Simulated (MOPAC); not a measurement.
**CBr2ClF (dibromochlorofluoromethane) at PM3**

Wanted: a structure relaxation of CBr2ClF (dibromochlorofluoromethane). 

Program for the calculation: MOPAC 23.2.5.

2 further runs of the same task are left out: 2 set aside as unsound or not needed.

**What was measured.**

From Active Thermochemical Tables, for the gas at 298.15 K: heat of formation -44.8 kcal/mol.

The runs below are set against these values where they give the same quantity.

**1. The system as given**

The species is CBr2ClF (5 atoms), meant as a singlet with charge 0. SMILES: `FC(Cl)(Br)Br`. All atoms were displaced at random from a relaxed shape. The run starts from this shape.

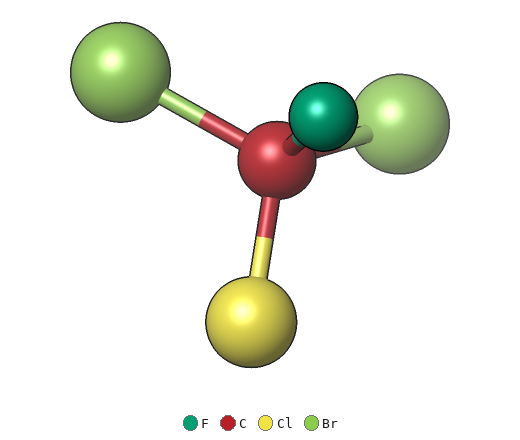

Viewed from a chosen angle; fluorine teal, carbon red, chlorine yellow, bromine green.

**2. A geometry optimisation at PM3**

run.mop

```
PM3 GNORM=0.02 PRECISE DISP SINGLET MULLIK CYCLES=300 THREADS=1 AUX(PRECISION=6)


F      1.230984 +1    -0.707214 +1     0.268952 +1
C      0.079875 +1    -0.067646 +1     0.049454 +1
Cl    -0.920812 +1    -0.210044 +1     1.452858 +1
Br    -0.763252 +1    -0.876257 +1    -1.481755 +1
Br     0.476357 +1     1.781031 +1    -0.323280 +1
```

Started as:

```console
$ mopac run.mop
```

run.out:

```text
MOPAC v23.2.5
PM3 CALCULATION RESULTS
[...]
 *  GNORM      - EXIT WHEN GRADIENT NORM DROPS BELOW 0.020
[...]
           Empirical Formula: C F Cl Br2  =     5 atoms
      MOLECULAR POINT GROUP   :   Cs
[...]
 CYCLE:     1 TIME:   0.000 TIME LEFT:  2.00D  GRAD.:    36.450 HEAT: -39.61744
[...]
 CYCLE:    18 TIME:   0.008 TIME LEFT:  2.00D  GRAD.:     0.005 HEAT: -44.11100
[...]
     SCF FIELD WAS ACHIEVED
[...]
                              SUM =        -44.11100 KCAL/MOL = FINAL HEAT OF FORMATION
          TOTAL ENERGY            =      -1582.74054 EV
          ELECTRONIC ENERGY       =      -3809.82925 EV
          CORE-CORE REPULSION     =       2227.08871 EV
          COSMO AREA              =        127.67 SQUARE ANGSTROMS
          COSMO VOLUME            =        121.49 CUBIC ANGSTROMS
          GRADIENT NORM           =          0.00491          =       0.00220 PER ATOM
          IONIZATION POTENTIAL    =         10.999000 EV
          HOMO LUMO ENERGIES (EV) =        -10.999 -1.787
          NO. OF FILLED LEVELS    =         16
          MOLECULAR WEIGHT        =        226.2704         POINT GROUP:  Cs
[...]
                             CARTESIAN COORDINATES
   1    F        1.333932073    -0.776988371     0.330033073
   2    C        0.174335280    -0.151438721     0.139459939
   3   Cl       -0.936925258    -0.193866071     1.427476364
   4   Br       -0.737460123    -0.708383009    -1.445250952
   5   Br        0.374476480     1.668890782    -0.407557155
           Empirical Formula: C F Cl Br2  =     5 atoms
      MOLECULAR POINT GROUP   :   Cs
[...]
              NET ATOMIC CHARGES AND DIPOLE CONTRIBUTIONS
  ATOM NO.   TYPE          CHARGE      No. of ELECS.   s-Pop       p-Pop
    1          F          -0.070491        7.0705     1.75484     5.31565
    2          C          -0.025282        4.0253     1.29819     2.72709
    3         Cl           0.119525        6.8805     1.98132     4.89916
    4         Br          -0.011872        7.0119     1.96717     5.04470
    5         Br          -0.011881        7.0119     1.96717     5.04471
 DIPOLE           X         Y         Z       TOTAL
 POINT-CHG.    -0.990     0.115     0.797     1.276
 HYBRID         0.352    -0.061    -0.237     0.429
 SUM           -0.638     0.054     0.559     0.850
[...]
 * JOB ENDED NORMALLY *
[...]
```

Wall time 0.12 s (1 thread of AMD EPYC 7R43 (Zen 3), shared host).

Steps, from the record of the run:

```tsv
step	energy from the first frame kept (eV)	largest force (eV/Å)
0	0.0000	1.0895
1	-0.0261	1.2703
2	-0.0851	0.9594
3	-0.1114	2.0645
4	-0.1368	1.0270
5	-0.1586	0.4056
6	-0.1694	0.2862
7	-0.1788	0.9047
8	-0.1899	0.2348
9	-0.1936	0.0791
10	-0.1945	0.0700
11	-0.1947	0.0246
12	-0.1947	0.0193
13	-0.1948	0.0204
14	-0.1948	0.0122
15	-0.1949	0.0032
16	-0.1949	0.0007
17	-0.1949	0.0001
```

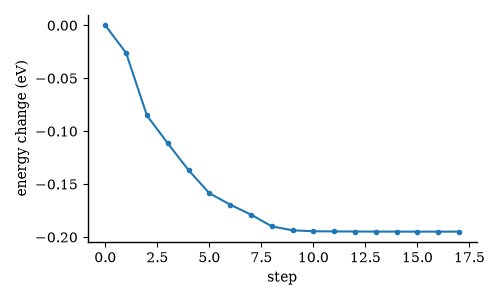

Energy along the run.

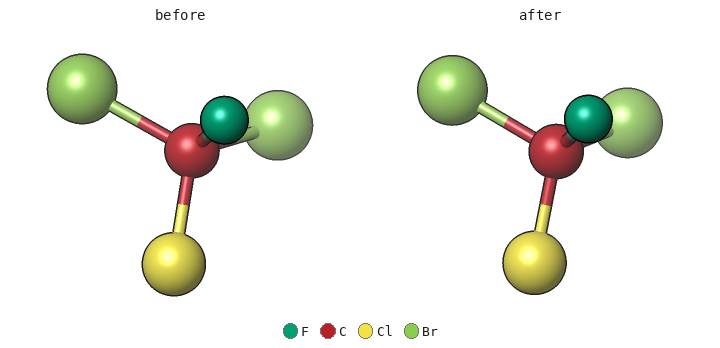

Before and after, at one scale.

After the run. Bond lengths: F1–C2 1.331 Å, C2–Cl3 1.702 Å, C2–Br4 1.911 Å, C2–Br5 1.911 Å. Angles: F1–C2–Cl3 116.7°, F1–C2–Br4 113.4°, F1–C2–Br5 113.4°, Cl3–C2–Br4 108.0°, Cl3–C2–Br5 108.0°, Br4–C2–Br5 95.2°.

**3. Outcome**

At PM3:

```
               quantity           value
total energy at the end    -58.16464 Eh
          dipole moment          0.85 D
            HOMO energy       -11.00 eV
            LUMO energy        -1.79 eV
          HOMO–LUMO gap         9.21 eV
      heat of formation  -44.1 kcal/mol
```

What this shows: At the final geometry: Bond lengths: F1–C2 1.331 Å, C2–Cl3 1.702 Å, C2–Br4 1.911 Å, C2–Br5 1.911 Å. Angles: F1–C2–Cl3 116.7°, F1–C2–Br4 113.4°, F1–C2–Br5 113.4°, Cl3–C2–Br4 108.0°, Cl3–C2–Br5 108.0°, Br4–C2–Br5 95.2°. The optimisation took 17 steps and changed the energy by -0.195 eV. The measured heat of formation at 298 K is -44.8 kcal/mol (Active Thermochemical Tables); the method is off by +0.7 kcal/mol.
